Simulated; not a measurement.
# Infrared lines of KTaO₃

KTaO₃, cubic, space group Pm3̄m (No. 221); a = 3.951 Å. The modes were computed with LDA by density-functional perturbation theory on 2 × 2 × 2 wavevectors, at the computed lattice constants. Each line is drawn with a width of 12 cm⁻¹, chosen for the plot; the lines are those of transverse modes, and the longitudinal ones of polar modes lie higher.

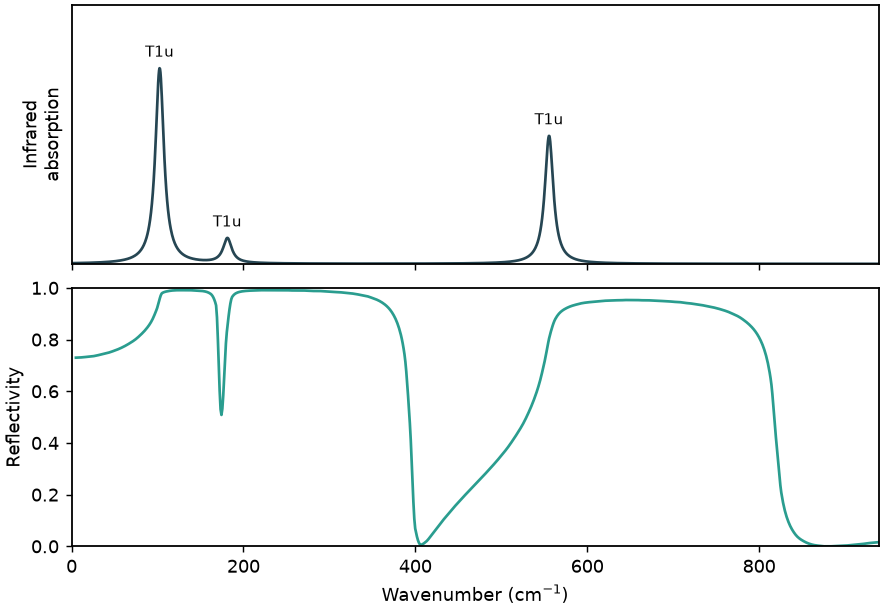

Of the 15 modes at the zone centre three are acoustic. The other 12 lie at four frequencies. In the infrared spectrum the T1u mode at 102.5 cm⁻¹ is the strongest. The vibrations raise the dielectric constant from 5.43 (electrons alone) to 161.6. More than 80 % of the light is reflected from about 75 to 170 cm⁻¹, from about 180 to 385 cm⁻¹ and from about 555 to 800 cm⁻¹: reststrahlen bands. The reflectivity treats each mode as an oscillator whose damping is assumed to be 2 % of its frequency.

```
frequency (cm⁻¹)  modes  symmetry  infrared (strongest = 100)
           102.5      3       T1u                         100
           181.3      3       T1u                          13
           247.7      3       T2u                           0
           555.6      3       T1u                          65
```

The lowest polar modes of KTaO₃ at the zone centre depend strongly on volume, functional and k-points, so their values here are no measure of the real ones.

The run (DFPT phonons, LDA, KTaO3, 5 atoms, k-mesh 8×8×8, cutoff 420 eV, q-mesh 2×2×2) took 8.4 s on 1 × NVIDIA GB200 (shared by up to 2 runs) with 18 threads of Arm Neoverse V2, shared host.
